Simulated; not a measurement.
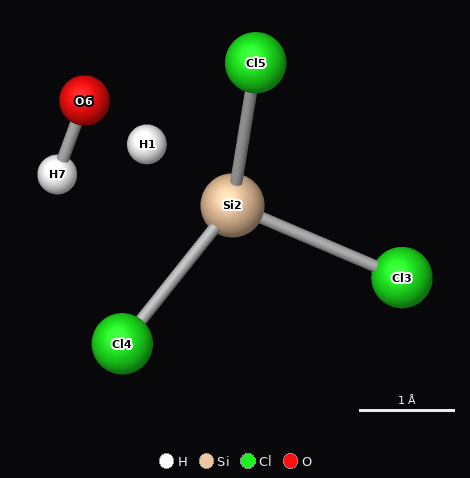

The structure as given in the input (ball-and-stick view, seen at a tilt; atoms are numbered from 1 in the order of the input).

# Geometry relaxation of SiH2Cl3O

- system: SiH2Cl3O, multiplicity 2
- method: UKS PBE0-D4/def2-SVP

The input holds or restrains some coordinates. Forces given for the steps count only the free coordinates. Figures and captions count atoms from 1; the log counts them from 0 in places.

Input file
```yaml
crystal:
  periodic: [false, false, false]
  atoms:
    - {symbol: H, position_ang: [-0.842500, -0.000200, 0.444400]}
    - {symbol: Si, position_ang: [0.700300, 0.163300, -0.607300]}
    - {symbol: Cl, position_ang: [0.831600, -1.423000, -1.847800]}
    - {symbol: Cl, position_ang: [2.262900, 0.175800, 0.670300]}
    - {symbol: Cl, position_ang: [0.611200, 1.879400, -1.648400]}
    - {symbol: O, position_ang: [-1.877000, -0.049300, 1.179800]}
    - {symbol: H, position_ang: [-1.686400, -0.746100, 1.809000]}
basis:
  gaussian: {orbitals: def2-SVP}
magnetization: {spin_polarized: true, initial_magnetization: 1}
hamiltonian: {xc: pbe0, dispersion: d4}
relax: {f_tol: 0.04, max_steps: 150, escape_saddle: false, constraints: [{distance: [0, 5]}, {distance: [0, 1]}]}
```

Machine: 8 threads of Arm Neoverse N1, 23 GiB of memory available, shared host.

Launch command:
```bash
dft run in.yaml --threads 8 --pin off --events-out ev --progress --plain --max-ram 19148MiB
```

The program's output
```
Functional definition: PBE0
  name "PBE0"
  cite "Adamo & Barone, J. Chem. Phys. 110, 6158 (1999) doi:10.1063/1.478522"
  cite "Perdew, Burke & Ernzerhof, Phys. Rev. Lett. 77, 3865 (1996) doi:10.1103/PhysRevLett.77.3865"
  parent pbe
  parameter a = 0.25
  parameter kappa = 0.804
  parameter beta = 0.06672455060314922
  exchange = (1 - a)*pbe_x(kappa = kappa, mu = beta*pi^2/3) + a*exact_x
  correlation = pbe_c(beta = beta)
941 factors; integrals over basis functions are off by at most 2.9e-4 eV
mean field evaluation 1: about -47487.9492 eV, gradient 3.5e1 eV
mean field evaluation 2: about -47435.9477 eV, gradient 1.0e2 eV
mean field evaluation 4: about -47493.0300 eV, gradient 4.0e0 eV
mean field evaluation 8: about -47493.1160 eV, gradient 2.7e-1 eV
mean field evaluation 16: about -47493.1168 eV, gradient 1.1e-4 eV
mean field -47493.11678713 eV, -1745.3398499363 hartree, gradient 5.7e-5 eV, S^2 0.759903; 2 other end points of the search recorded, 0 dependent functions left out
the calculation of the forces begins
reference -47493.11680907 eV, -1745.3398507425 hartree; 38, 37 occupied and 58, 59 virtual orbitals, 941 factors
relax step   1: F+E_penalty+E_count = -47493.31905724 eV  Δ(F+E_penalty+E_count) = +0.000e0 eV  max|allowed force component| = 6.301e-1 eV/Å  Δτ_max = 0.0000 Å  (41 SCF iters, accepted)
  distance H 0 - O 5 held at 1.270202 Å   reaction = +3.2934e0 eV/Å
  distance H 0 - Si 1 held at 1.874310 Å   reaction = +9.9085e-1 eV/Å
these checks for a lower state are left out or cut short: starts, cluster_reference, orbital_swaps, neighbouring_geometries, increment
941 factors; integrals over basis functions are off by at most 2.8e-4 eV
mean field -47493.17229012 eV, -1745.3418896337 hartree, gradient 1.4e-5 eV, S^2 0.760373; 0 other end points of the search recorded, 0 dependent functions left out
[... from here on the field's lines of each further geometry are left out, up to the last ...]
relax step   2: F+E_penalty+E_count = -47493.37287381 eV  Δ(F+E_penalty+E_count) = -5.382e-2 eV  max|allowed force component| = 3.368e-1 eV/Å  Δτ_max = 0.1073 Å  (36 SCF iters, accepted)
relax step   3: F+E_penalty+E_count = -47493.37866675 eV  Δ(F+E_penalty+E_count) = -5.793e-3 eV  max|allowed force component| = 1.154e-1 eV/Å  Δτ_max = 0.0308 Å  (33 SCF iters, accepted)
relax step   4: F+E_penalty+E_count = -47493.38444141 eV  Δ(F+E_penalty+E_count) = -5.775e-3 eV  max|allowed force component| = 8.887e-2 eV/Å  Δτ_max = 0.0795 Å  (30 SCF iters, accepted)
relax step   5: F+E_penalty+E_count = -47493.39239125 eV  Δ(F+E_penalty+E_count) = -7.950e-3 eV  max|allowed force component| = 5.038e-1 eV/Å  Δτ_max = 0.1901 Å  (36 SCF iters, accepted)
relax step   6: F+E_penalty+E_count = -47493.39676923 eV  Δ(F+E_penalty+E_count) = -4.378e-3 eV  max|allowed force component| = 3.833e-1 eV/Å  Δτ_max = 0.0723 Å  (34 SCF iters, accepted)
relax step   7: F+E_penalty+E_count = -47493.42256193 eV  Δ(F+E_penalty+E_count) = -2.579e-2 eV  max|allowed force component| = 5.486e-2 eV/Å  Δτ_max = 0.1374 Å  (35 SCF iters, accepted)
relax step   8: F+E_penalty+E_count = -47493.43521071 eV  Δ(F+E_penalty+E_count) = -1.265e-2 eV  max|allowed force component| = 5.962e-2 eV/Å  Δτ_max = 0.0855 Å  (34 SCF iters, accepted)
relax step   9: F+E_penalty+E_count = -47493.44390469 eV  Δ(F+E_penalty+E_count) = -8.694e-3 eV  max|allowed force component| = 4.352e-1 eV/Å  Δτ_max = 0.2056 Å  (37 SCF iters, accepted)
relax step  10: F+E_penalty+E_count = -47493.43834323 eV  Δ(F+E_penalty+E_count) = +5.561e-3 eV  max|allowed force component| = 4.281e-1 eV/Å  Δτ_max = 0.1697 Å  (35 SCF iters, rejected (line search))
relax step  11: F+E_penalty+E_count = -47493.45051840 eV  Δ(F+E_penalty+E_count) = -6.614e-3 eV  max|allowed force component| = 2.729e-1 eV/Å  Δτ_max = 0.0436 Å  (29 SCF iters, accepted)
relax step  12: F+E_penalty+E_count = -47493.45412692 eV  Δ(F+E_penalty+E_count) = -3.609e-3 eV  max|allowed force component| = 2.746e-2 eV/Å  Δτ_max = 0.0250 Å  (30 SCF iters, accepted)
relax step  13: F+E_penalty+E_count = -47493.45127397 eV  Δ(F+E_penalty+E_count) = +2.853e-3 eV  max|allowed force component| = 2.094e-1 eV/Å  Δτ_max = 0.1291 Å  (33 SCF iters, rejected (line search))
the calculation of the forces begins
reference -47493.24004897 eV, -1745.3443797252 hartree; 38, 37 occupied and 58, 59 virtual orbitals, 942 factors
relax step  14: F+E_penalty+E_count = -47493.45478163 eV  Δ(F+E_penalty+E_count) = -6.547e-4 eV  max|allowed force component| = 2.165e-2 eV/Å  Δτ_max = 0.0499 Å  (30 SCF iters, accepted)
  distance H 0 - O 5 held at 1.270202 Å   reaction = +3.0890e0 eV/Å
  distance H 0 - Si 1 held at 1.874310 Å   reaction = +4.5862e-1 eV/Å
```

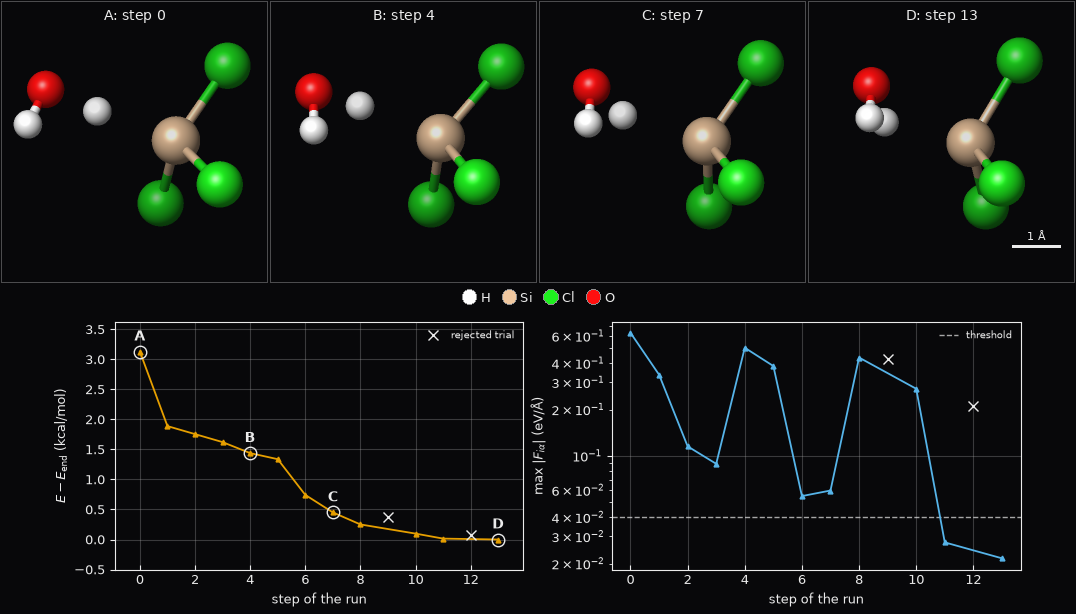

Frames of the restrained relaxation (ball-and-stick view, seen at a tilt) above the curves, on which the letters mark them (the first geometry is step 0 here and step 1 in the log).

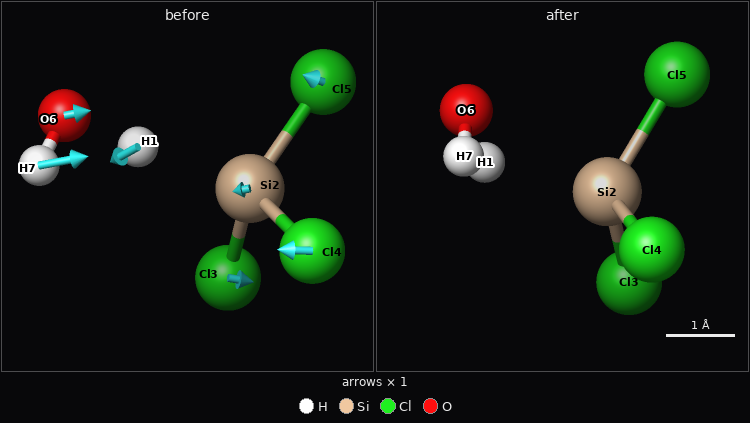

Before (left) and after (right) the restrained relaxation, at one scale (ball-and-stick view, seen at a tilt). The teal arrows give the displacements, at true length. H7 moves most after the best rigid fit: 0.78 Å. Largest moves by element: H 0.78 Å, Cl 0.54 Å, O 0.41 Å, Si 0.27 Å. Among the contacts that change: Si2–Cl3 2.018 → 2.059 Å, Si2–Cl4 2.018 → 2.054 Å, Si2–Cl5 2.009 → 2.041 Å, O6–H7 0.958 → 0.972 Å. Over 13 geometry steps the energy falls by 3.13 kcal/mol. The largest force component goes from 0.63 to 0.022 eV/Å. The line search rejected the trial steps at points 9, 12 (counted from 0) and went back. (Atoms are counted from 1 in the order of the input.)

```
942 factors; integrals over basis functions are off by at most 3.3e-4 eV
mean field -47493.24002762 eV, -1745.3443789409 hartree, gradient 5.4e-5 eV, S^2 0.758506; 1 other end points of the search recorded, 0 dependent functions left out
the calculation of the forces begins
reference -47493.24004897 eV, -1745.3443797252 hartree; 38, 37 occupied and 58, 59 virtual orbitals, 942 factors
Total energy: -47493.45480297 eV, -1745.3522717892 hartree
Atom 0 at    -1.164345    -0.468940     0.148016 Å, force    -0.583250     1.836044     2.193720 eV/Å
Atom 1 at     0.494745    -0.024080    -0.602021 Å, force    -0.409914    -0.127893     0.170087 eV/Å
Atom 2 at     1.119420    -1.305912    -2.087184 Å, force    -0.004870     0.015970     0.018899 eV/Å
Atom 3 at     1.853559    -0.099030     0.936221 Å, force     0.006548     0.000362    -0.003941 eV/Å
Atom 4 at     0.380381     1.872492    -1.346440 Å, force     0.002991     0.002433     0.001059 eV/Å
Atom 5 at    -1.574399     0.243101     1.116659 Å, force     0.982288    -1.715900    -2.358401 eV/Å
Atom 6 at    -1.109262    -0.217731     1.834749 Å, force     0.006207    -0.011015    -0.021423 eV/Å
Dipole moment:     0.072272    -0.255726     0.112547 e Å
```

Trajectory as extended XYZ (Å, eV, eV/Å), 14 frames, from step=1 to step=14
```
7
Properties=species:S:1:pos:R:3:forces:R:3 step=1 energy=-47493.31906
H    -0.8425   -0.0002    0.4444   -2.0777  -0.1871   1.5431
Si    0.7003    0.1633   -0.6073   -0.9919  -0.2707   0.7933
Cl    0.8316   -1.4230   -1.8478    0.0458  -0.4697  -0.3951
Cl    2.2629    0.1758    0.6703    0.5214   0.0270   0.3723
Cl    0.6112    1.8794   -1.6484   -0.0171   0.6261  -0.3819
O    -1.8770   -0.0493    1.1798    2.0971   0.7575  -2.1889
H    -1.6864   -0.7461    1.8090    0.4224  -0.4831   0.2572
7
Properties=species:S:1:pos:R:3:forces:R:3 step=2 energy=-47493.37287
H    -0.9142    0.0204    0.3944   -2.0066  -0.2115   1.6440
Si    0.6863    0.1463   -0.5728   -0.4284  -0.0254   0.2291
Cl    0.8232   -1.4477   -1.8565    0.0065   0.0703   0.0807
Cl    2.3002    0.1696    0.6958   -0.1194  -0.0187  -0.0565
Cl    0.6075    1.8970   -1.6313    0.0187  -0.0561   0.0383
O    -1.9209   -0.0638    1.1644    2.6161  -0.0678  -1.5988
H    -1.5820   -0.7219    1.8059   -0.0868   0.3091  -0.3368
7
Properties=species:S:1:pos:R:3:forces:R:3 step=3 energy=-47493.37867
H    -0.9216    0.0211    0.3896   -1.9982  -0.1711   1.6343
Si    0.6774    0.1504   -0.5797   -0.4929  -0.0312   0.2821
Cl    0.8255   -1.4485   -1.8490   -0.0004   0.0169   0.0082
Cl    2.2721    0.1623    0.7051   -0.0355  -0.0006   0.0065
Cl    0.6157    1.9000   -1.6358    0.0158  -0.0208   0.0062
O    -1.9153   -0.0626    1.1763    2.5571   0.0917  -1.8324
H    -1.5538   -0.7229    1.7936   -0.0458   0.1152  -0.1048
7
Properties=species:S:1:pos:R:3:forces:R:3 step=4 energy=-47493.38444
H    -0.9550    0.0140    0.3534   -1.8988  -0.1796   1.7400
Si    0.6599    0.1524   -0.5880   -0.5414  -0.0136   0.2828
Cl    0.8218   -1.4408   -1.8597    0.0221  -0.0232  -0.0041
Cl    2.2132    0.1533    0.7446   -0.0090  -0.0129   0.0114
Cl    0.6447    1.9013   -1.6452    0.0108   0.0065   0.0067
O    -1.9060   -0.0805    1.1900    2.4712   0.1684  -2.0137
H    -1.4785   -0.6999    1.8049   -0.0549   0.0544  -0.0230
7
Properties=species:S:1:pos:R:3:forces:R:3 step=5 energy=-47493.39239
H    -1.0609   -0.0208    0.2483   -1.4634  -0.1588   2.1936
Si    0.5918    0.1535   -0.6184   -0.3325   0.0087   0.2676
Cl    0.8619   -1.4328   -1.8862   -0.0241   0.0240   0.0050
Cl    2.0530    0.1128    0.8271   -0.1308   0.0051  -0.0620
Cl    0.7067    1.9202   -1.6523   -0.0426  -0.1011   0.0745
O    -1.8517   -0.0895    1.2399    2.3909  -0.2085  -1.9920
H    -1.3008   -0.6435    1.8416   -0.3975   0.4306  -0.4866
7
Properties=species:S:1:pos:R:3:forces:R:3 step=6 energy=-47493.39677
H    -1.0572   -0.0462    0.2271   -1.4354  -0.0826   2.2170
Si    0.6004    0.1359   -0.6287   -0.5926   0.0353   0.3488
Cl    0.8611   -1.4319   -1.9186    0.0792   0.0259   0.0209
Cl    2.0006    0.0977    0.8745   -0.0413  -0.0169  -0.1484
Cl    0.6793    1.9206   -1.6313    0.0408  -0.0988   0.0602
O    -1.8311   -0.0836    1.2336    2.2907  -0.1722  -2.1278
H    -1.2530   -0.5925    1.8433   -0.3414   0.3093  -0.3707
7
Properties=species:S:1:pos:R:3:forces:R:3 step=7 energy=-47493.42256
H    -1.0681   -0.1824    0.2127   -1.3410   0.6078   2.2546
Si    0.5844    0.0916   -0.6283   -0.4965  -0.0741   0.2849
Cl    0.9591   -1.4032   -1.9784    0.0157  -0.0005  -0.0139
Cl    2.0040    0.0565    0.8484   -0.0045  -0.0056   0.0012
Cl    0.6007    1.9115   -1.5564   -0.0180  -0.0107   0.0175
O    -1.7843    0.0413    1.2376    1.8325  -0.5173  -2.5691
H    -1.2958   -0.5153    1.8645    0.0118   0.0003   0.0249
7
Properties=species:S:1:pos:R:3:forces:R:3 step=8 energy=-47493.43521
H    -1.0892   -0.2617    0.1885   -1.1642   0.9917   2.2897
Si    0.5698    0.0614   -0.6217   -0.4949  -0.0875   0.2555
Cl    0.9963   -1.3839   -2.0115    0.0227  -0.0095  -0.0241
Cl    1.9836    0.0203    0.8604   -0.0046  -0.0079   0.0120
Cl    0.5486    1.9051   -1.4997   -0.0181  -0.0046   0.0140
O    -1.7365    0.1065    1.2175    1.6696  -0.9180  -2.5393
H    -1.2724   -0.4479    1.8664   -0.0106   0.0358  -0.0078
7
Properties=species:S:1:pos:R:3:forces:R:3 step=9 energy=-47493.44391
H    -1.1477   -0.4253    0.1601   -0.7086   1.7234   2.2523
Si    0.5139   -0.0203   -0.6068   -0.2449  -0.0258  -0.0579
Cl    1.0992   -1.3351   -2.1010   -0.1050   0.2081   0.2424
Cl    1.9091   -0.0748    0.9003   -0.0551  -0.0400  -0.0318
Cl    0.4222    1.8863   -1.3652   -0.0218  -0.2388   0.0690
O    -1.6020    0.2418    1.1409    1.3066  -1.8859  -2.0388
H    -1.1946   -0.2728    1.8718   -0.1712   0.2590  -0.4352
7
Properties=species:S:1:pos:R:3:forces:R:3 step=10 energy=-47493.43834 accepted=F
H    -1.1322   -0.3036    0.1553   -0.9780   1.1158   2.3608
Si    0.5447    0.0312   -0.6121   -0.4845  -0.0937   0.1061
Cl    1.0415   -1.3624   -2.0383   -0.0092   0.0296   0.0349
Cl    1.9351   -0.0346    0.8933   -0.0233   0.0153   0.0127
Cl    0.4976    1.8949   -1.4498    0.0113  -0.0252   0.0454
O    -1.7166    0.1296    1.1965    1.8554  -1.3481  -2.1825
H    -1.1700   -0.3552    1.8552   -0.3717   0.3063  -0.3775
7
Properties=species:S:1:pos:R:3:forces:R:3 step=11 energy=-47493.45052
H    -1.1580   -0.4237    0.1499   -0.6470   1.6956   2.2855
Si    0.5061   -0.0161   -0.6100   -0.3293  -0.0739   0.0422
Cl    1.1051   -1.3294   -2.0906   -0.0635   0.1324   0.1536
Cl    1.8753   -0.0794    0.9194   -0.0165  -0.0227  -0.0255
Cl    0.4170    1.8828   -1.3725   -0.0089  -0.1342   0.0439
O    -1.5923    0.2353    1.1453    1.1748  -1.7438  -2.2268
H    -1.1532   -0.2697    1.8585   -0.1096   0.1466  -0.2729
7
Properties=species:S:1:pos:R:3:forces:R:3 step=12 energy=-47493.45413
H    -1.1586   -0.4321    0.1491   -0.6533   1.7092   2.2537
Si    0.5034   -0.0126   -0.6092   -0.3951  -0.1302   0.1852
Cl    1.1100   -1.3208   -2.0767   -0.0173   0.0136   0.0061
Cl    1.8696   -0.0810    0.9209    0.0025  -0.0019   0.0155
Cl    0.4079    1.8778   -1.3708   -0.0109   0.0119  -0.0041
O    -1.5969    0.2277    1.1421    1.0540  -1.5911  -2.4519
H    -1.1354   -0.2590    1.8446    0.0199  -0.0115  -0.0046
7
Properties=species:S:1:pos:R:3:forces:R:3 step=13 energy=-47493.45127 accepted=F
H    -1.1877   -0.4991    0.1348   -0.4199   1.9069   2.2039
Si    0.4778   -0.0404   -0.5923   -0.4211  -0.1454   0.1017
Cl    1.1422   -1.2898   -2.0938   -0.0193   0.0497   0.0589
Cl    1.8235   -0.1291    0.9586    0.0097   0.0109  -0.0100
Cl    0.3385    1.8637   -1.3128    0.0354   0.0030  -0.0071
O    -1.5433    0.2602    1.0889    0.9340  -1.8637  -2.1380
H    -1.0509   -0.1655    1.8167   -0.1188   0.0387  -0.2094
7
Properties=species:S:1:pos:R:3:forces:R:3 step=14 energy=-47493.45478
H    -1.1643   -0.4689    0.1480   -0.5833   1.8360   2.1937
Si    0.4947   -0.0241   -0.6020   -0.4099  -0.1279   0.1701
Cl    1.1194   -1.3059   -2.0872   -0.0049   0.0160   0.0189
Cl    1.8536   -0.0990    0.9362    0.0065   0.0004  -0.0039
Cl    0.3804    1.8725   -1.3464    0.0030   0.0024   0.0011
O    -1.5744    0.2431    1.1167    0.9823  -1.7159  -2.3584
H    -1.1093   -0.2177    1.8347    0.0062  -0.0110  -0.0214
```

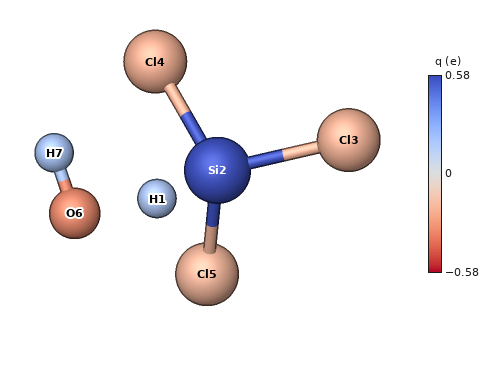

Mulliken charges, as the colour of each atom (ball-and-stick view, seen at a tilt; atoms are numbered from 1 in the order of the input). By element: H +0.16 to +0.18, Si +0.56, Cl −0.21 to −0.18 and O −0.31 e.

Summary

- outcome: converged under the restraints of the input
- total energy: −47493.4548 eV
- mean-field energy: −47493.2400 eV
- dispersion energy: −0.2148 eV
- ⟨S²⟩: 0.759
- SCF solution under orbital rotations: stable
- largest force (length of the vector) at the end, held atoms and coordinates included: 3.078 eV/Å
- dipole moment: 1.39 D
- wall time: 29 s (CPU time 3.3 min)
- peak memory: 0.33 GiB
